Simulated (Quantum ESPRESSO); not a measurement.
# The states of the two spins in NiPSe3

Where do the states of the two spins of NiPSe3 lie?

Program: Quantum ESPRESSO 7.5. Level of theory: LDA; plane waves with GBRV 1.5 LDA potentials, no spin-orbit coupling. Results are calculated unless marked as measured.

**1. The structure**

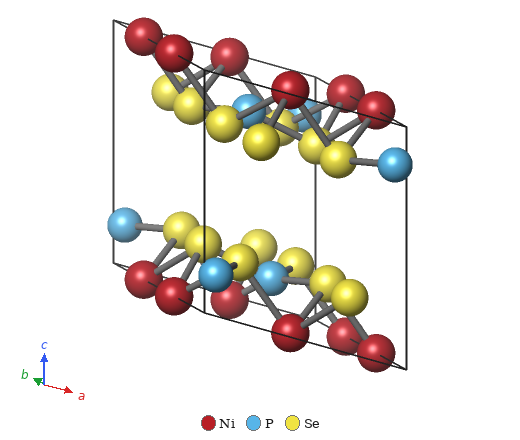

The cell as given, slightly off an axis (nickel red, phosphorus blue, selenium yellow). This picture shows the conventional cell, with its axes. Some periodic images of atoms are drawn too.

The cell comes from Materials Project 2023-11-01, a database of computed structures, and need not be the stable phase.

**2. Ground-state run**

This state came out lowest in a comparison of starts that is told elsewhere.

pw.in reads:

```
&CONTROL
  calculation = 'scf'
  prefix = 'pwscf'
  outdir = './tmp'
  pseudo_dir = './pseudo'
  disk_io = 'low'
/
&SYSTEM
  ibrav = 0
  celldm(1) = 8
  nat = 10
  ntyp = 4
  ecutwfc = 40
  ecutrho = 280
  nbnd = 59
  occupations = 'smearing'
  smearing = 'fd'
  degauss = 0.00367493
  nspin = 2
  starting_magnetization(1) = 0.1111
  starting_magnetization(2) = -0.1111
  starting_magnetization(3) = 0
  starting_magnetization(4) = 0
/
&ELECTRONS
  conv_thr = 2d-08
  electron_maxstep = 150
  mixing_beta = 0.3
/
ATOMIC_SPECIES
Ni1    58.6934 ni_lda_v1.4.uspp.F.UPF
Ni2    58.6934 ni_lda_v1.4.uspp.F.UPF
P      30.9738 p_lda_v1.5.uspp.F.UPF
Se     78.9710 se_lda_v1.uspp.F.UPF
CELL_PARAMETERS alat
   0.7275873130345   -1.2610132980997    0.0000000000000
   0.7275873130345    1.2610132980997    0.0000000000000
  -0.4836572129840    0.0000000000000    1.5644662278394
ATOMIC_POSITIONS crystal
Ni1     0.3333510000    0.6666490000    0.0000000000
Ni2     0.6666490000    0.3333510000    0.0000000000
P       0.9435870000    0.9435870000    0.8307960000
P       0.0564130000    0.0564130000    0.1692040000
Se      0.2815500000    0.2815500000    0.7688510000
Se      0.7184500000    0.7184500000    0.2311490000
Se      0.9227560000    0.5644540000    0.7689520000
Se      0.5644540000    0.9227560000    0.7689520000
Se      0.0772440000    0.4355460000    0.2310480000
Se      0.4355460000    0.0772440000    0.2310480000
K_POINTS automatic
4 4 4 0 0 0
```

On the command line:

```sh
OMP_NUM_THREADS=1 mpirun -n 4 pw.x -nk 4 -in pw.in > pw.out
```

Output:

```text
Program PWSCF v.7.5 starts

     Message from routine setup:
     using ibrav=0 with symmetry is DISCOURAGED, use correct ibrav instead

     K-points division:     npool     =       4
     Subspace diagonalization in iterative solution of the eigenvalue problem:

     bravais-lattice index     =            0
     lattice parameter (alat)  =       8.0000  a.u.
     unit-cell volume          =    1469.8429 (a.u.)^3
     number of atoms/cell      =           10
     number of atomic types    =            4
     number of electrons       =        82.00
     number of Kohn-Sham states=           59
     kinetic-energy cutoff     =      40.0000  Ry
     charge density cutoff     =     280.0000  Ry
     scf convergence threshold =      2.0E-08
     mixing beta               =       0.3000
     number of iterations used =            8  plain     mixing
     Exchange-correlation= SLA  PZ   NOGX NOGC
                           (   1   1   0   0   0   0   0)

     celldm(1)=   8.000000  celldm(2)=   0.000000  celldm(3)=   0.000000
     celldm(4)=   0.000000  celldm(5)=   0.000000  celldm(6)=   0.000000

     crystal axes: (cart. coord. in units of alat)
               a(1) = (   0.727587  -1.261013   0.000000 )
               a(2) = (   0.727587   1.261013   0.000000 )
               a(3) = (  -0.483657   0.000000   1.564466 )

     reciprocal axes: (cart. coord. in units 2 pi/alat)
               b(1) = (  0.687203 -0.396507  0.212450 )
               b(2) = (  0.687203  0.396507  0.212450 )
               b(3) = ( -0.000000  0.000000  0.639196 )

     PseudoPot. # 1 for Ni read from file:
     ni_lda_v1.4.uspp.F.UPF
     Pseudo is Ultrasoft + core correction, Zval = 18.0

     PseudoPot. # 2 for Ni read from file:
     ni_lda_v1.4.uspp.F.UPF
     Pseudo is Ultrasoft + core correction, Zval = 18.0

     PseudoPot. # 3 for P  read from file:
     p_lda_v1.5.uspp.F.UPF
     Pseudo is Ultrasoft + core correction, Zval =  5.0

     PseudoPot. # 4 for Se read from file:
     se_lda_v1.uspp.F.UPF
     Pseudo is Ultrasoft + core correction, Zval =  6.0

     atomic species   valence    mass     pseudopotential
     Ni1              18.00    58.69340     Ni( 1.00)
     Ni2              18.00    58.69340     Ni( 1.00)
     P                 5.00    30.97380     P ( 1.00)
     Se                6.00    78.97100     Se( 1.00)

     Starting magnetic structure
     atomic species   magnetization
     Ni1             0.111
     Ni2            -0.111
     P               0.000
     Se              0.000

      2 Sym. Ops. (no inversion) found

   Cartesian axes

     site n.     atom                  positions (alat units)
         1        Ni1    tau(   1) = (   0.7275873   0.4202932   0.0000000  )
         2        Ni2    tau(   2) = (   0.7275873  -0.4202932   0.0000000  )
         3        P      tau(   3) = (   0.9712634   0.0000000   1.2997523  )
         4        P      tau(   4) = (   0.0002540  -0.0000000   0.2647139  )
         5        Se     tau(   5) = (   0.0378441   0.0000000   1.2028414  )
         6        Se     tau(   6) = (   0.9336733   0.0000000   0.3616248  )
         7        Se     tau(   7) = (   0.7101659  -0.4518236   1.2029994  )
         8        Se     tau(   8) = (   0.7101659   0.4518236   1.2029994  )
         9        Se     tau(   9) = (   0.2613515   0.4518236   0.3614668  )
        10        Se     tau(  10) = (   0.2613515  -0.4518236   0.3614668  )

     number of k points=    24  Fermi-Dirac smearing, width (Ry)=  0.0037
                       cart. coord. in units 2pi/alat
        k(    1) = (   0.0000000   0.0000000   0.0000000), wk =   0.0156250
        k(    2) = (   0.0000000   0.0000000   0.1597989), wk =   0.0312500
        k(    3) = (   0.0000000   0.0000000  -0.3195978), wk =   0.0156250
        k(    4) = (   0.1718007   0.0991266   0.0531125), wk =   0.0625000
        k(    5) = (   0.1718007   0.0991266   0.2129114), wk =   0.0625000
        [... 19 further k-points ...]

     Dense  grid:   116123 G-vectors     FFT dimensions: (  64,  64,  72)

     Smooth grid:    50317 G-vectors     FFT dimensions: (  48,  48,  54)

     Check: negative core charge=   -0.000002
     Generating pointlists ...
     new r_m :   0.2437 (alat units)  1.9496 (a.u.) for type    1
     new r_m :   0.2437 (alat units)  1.9496 (a.u.) for type    2
     new r_m :   0.2184 (alat units)  1.7471 (a.u.) for type    3
     new r_m :   0.2189 (alat units)  1.7512 (a.u.) for type    4

     Initial potential from superposition of free atoms

     starting charge      77.9994, renormalised to      82.0000
     Starting wfcs are   58 randomized atomic wfcs +    1 random wfcs

     Self-consistent Calculation

     iteration #  1     ecut=    40.00 Ry     beta= 0.30
     Davidson diagonalization with overlap
     ethr =  1.00E-02,  avg # of iterations =  5.6

     total energy              =    -957.83530903 Ry
     estimated scf accuracy    <      47.79189830 Ry

     total magnetization       =     0.00 Bohr mag/cell
     absolute magnetization    =     3.13 Bohr mag/cell

     iteration #  2     ecut=    40.00 Ry     beta= 0.30
     Davidson diagonalization with overlap
     ethr =  1.00E-02,  avg # of iterations =  3.0

     total energy              =    -976.35249269 Ry
     estimated scf accuracy    <      47.16425468 Ry

     total magnetization       =     0.00 Bohr mag/cell
     absolute magnetization    =     0.24 Bohr mag/cell

     [... further iterations left out ...]

     iteration # 19     ecut=    40.00 Ry     beta= 0.30
     Davidson diagonalization with overlap
     ethr =  3.18E-10,  avg # of iterations =  2.1

     total energy              =    -976.72999450 Ry
     estimated scf accuracy    <       0.00000196 Ry

     total magnetization       =     0.00 Bohr mag/cell
     absolute magnetization    =     1.53 Bohr mag/cell

     iteration # 20     ecut=    40.00 Ry     beta= 0.30
     Davidson diagonalization with overlap
     ethr =  3.18E-10,  avg # of iterations =  1.5

     Magnetic moment per site  (integrated on atomic sphere of radius R)
     atom   1 (R=0.244)  charge= 16.6414  magn=  0.5470
     atom   2 (R=0.244)  charge= 16.6414  magn= -0.5470
     atom   3 (R=0.218)  charge=  2.5373  magn= -0.0000
     atom   4 (R=0.218)  charge=  2.5373  magn= -0.0000
     atom   5 (R=0.219)  charge=  2.9822  magn=  0.0000
     atom   6 (R=0.219)  charge=  2.9822  magn=  0.0000
     atom   7 (R=0.219)  charge=  2.9820  magn= -0.0007
     atom   8 (R=0.219)  charge=  2.9820  magn=  0.0007
     atom   9 (R=0.219)  charge=  2.9820  magn=  0.0007
     atom  10 (R=0.219)  charge=  2.9820  magn= -0.0007

     End of self-consistent calculation

     [... lines left out ...]
     the Fermi energy is     6.8556 ev

!    total energy              =    -976.72999468 Ry
     estimated scf accuracy    <       0.00000002 Ry
     smearing contrib. (-TS)   =      -0.00267632 Ry
     internal energy E=F+TS    =    -976.72731835 Ry

     The total energy is F=E-TS. E is the sum of the following terms:
     one-electron contribution =    -805.25261722 Ry
     hartree contribution      =     434.82757464 Ry
     xc contribution           =    -257.60068873 Ry
     ewald contribution        =    -348.70158704 Ry

     total magnetization       =     0.00 Bohr mag/cell
     absolute magnetization    =     1.53 Bohr mag/cell

     convergence has been achieved in  20 iterations

=------------------------------------------------------------------------------=
   JOB DONE.
=------------------------------------------------------------------------------=
```

Run time: 3.2 min. Hardware: 4 MPI ranks of Arm Neoverse V2, shared host; peak memory 1.2 GiB.

Spin moment in the atom's sphere by atom:

```
atom  spin moment in the atom's sphere (μB)
 Ni1                                  0.547
 Ni2                                 -0.547
  P3                                  0.000
  P4                                  0.000
 Se5                                  0.000
 Se6                                  0.000
 Se7                                 -0.001
 Se8                                  0.001
 Se9                                  0.001
Se10                                 -0.001
```

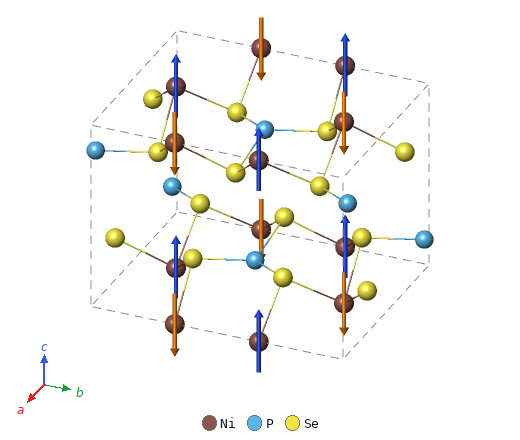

Spin moment in the atom's sphere as arrows, the longest 0.547 μB. Up and down stand for the sign. Arrows give size and sign along the axis of quantisation, drawn up and down the page. The two directions have two colours. Some periodic images of atoms are drawn too.

Read from the output:

| Item | Value |
| --- | --- |
| smearing term TS | 0.03641 eV |
| magnetization | 0 μB |
| absolute magnetization | 1.53 μB |
| final state | antiferromagnetic |

(Part 1 of 2 ends here.)

[Logs and program files are shortened in this print: banners, set-up blocks, solver, clock and traceback lines can be left out without a mark of their own.]

[Logs are printed without paths, hosts, clocks, repeated set-up lines and the standing remarks that a program may print on its own settings, such as how far it seeks lower states.]

[Hosts, paths, dates, database ids (printed as entryN), source tags and the programs' standing remarks are cut or masked in the printed files.]

[Where a cell is said to come from a database of computed structures, the database is the Materials Project.]
